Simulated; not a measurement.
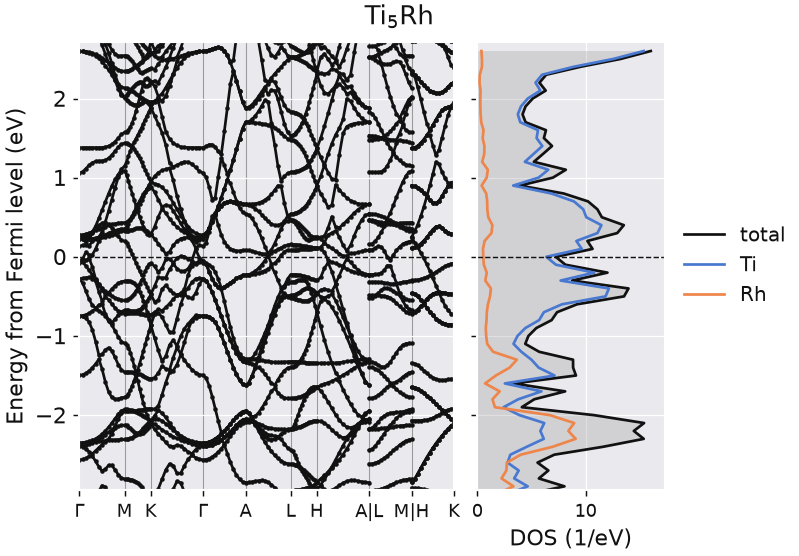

Band structure and density of states. Energies are counted from the Fermi level. The partial curves are projected on Löwdin-orthogonalised atomic shells.

What lattice type does the k path imply?

Answer. A hexagonal (primitive) lattice: the path Γ–M–K–Γ–A–L–H–A|L–M|H–K runs through the special points of its Brillouin zone.

System: Ti₅Rh, space group P6/mmm (No. 191), 6 atoms in the cell.

```xyz
6
Lattice="5.0864 0.0000 0.0000 -2.5432 4.4049 0.0000 0.0000 0.0000 4.6912" Properties=species:S:1:pos:R:3 pbc="T T T"
Ti   -1.2716    2.2025    2.3456
Ti    0.0000    2.9366    0.0000
Ti    2.5432    1.4683    0.0000
Ti    2.5432    0.0000    2.3456
Ti    1.2716    2.2025    2.3456
Rh    0.0000    0.0000    0.0000
```

Computed with an electronic-structure code: DFT PBE, scalar-relativistic, plane waves, PAW, no spin polarisation, 12×12×8 k mesh, 420 eV cutoff.

Metal, semiconductor or insulator?

Answer. A metal: bands cross the Fermi level along this path.

Which levels at K lie nearest to the Fermi level?

Answer. At K the nearest levels lie 0.08 eV below and 0.28 eV above the Fermi level.

Which states dominate at the Fermi level?

Answer. By projected weight, the states within 0.3 eV of the Fermi level are Ti almost alone.

What is the density of states at the Fermi level?

Answer. The density of states at the Fermi level is about 9.6 per eV and cell (mean within 0.25 eV), or 1.6 per atom.

The structure is an invented one, so it need not be a known or stable phase. The run has no spin polarisation, and a density of states this high at the Fermi level may favour a magnetic state.

The PBE single point behind this (6 atoms in its input) took 1.7 min (wall time) on one thread of Arm Neoverse V2, with a peak memory of 0.8 GiB. Command: `dft run input.yaml --threads 1 --pin off --max-ram 2560MiB --backend cpu --events-out ev --progress --plain --runs-dir out`. The host was shared with other jobs. The program was a development build.
